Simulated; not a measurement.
# SrAs₂O₆ seen along its three axes

SrAs₂O₆ (space group P6₃/mcm, No. 193); a = 4.868 Å and c = 10.924 Å. This is the relaxed structure, by r²SCAN.

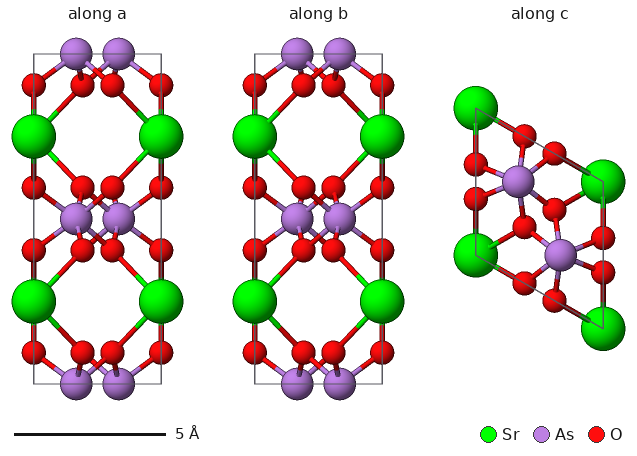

Down c the outline of the cell is a rhombus with angles of 60° and 120°, 4.87 Å on a side. The other two views show the cell's height c = 10.92 Å.

Atoms that lie behind one another merge in such a view: the 34 balls drawn show at 26 places down a, 26 places down b and 16 places down c.

The run says nothing on whether this crystal structure is the stable one.

Cost of the run (cell relaxation, r2SCAN, SrAs2O6, 18 atoms, k-mesh 6×6×3, cutoff 500 eV): 1.7 min of wall time on 4 threads of Arm Neoverse N1, shared host.
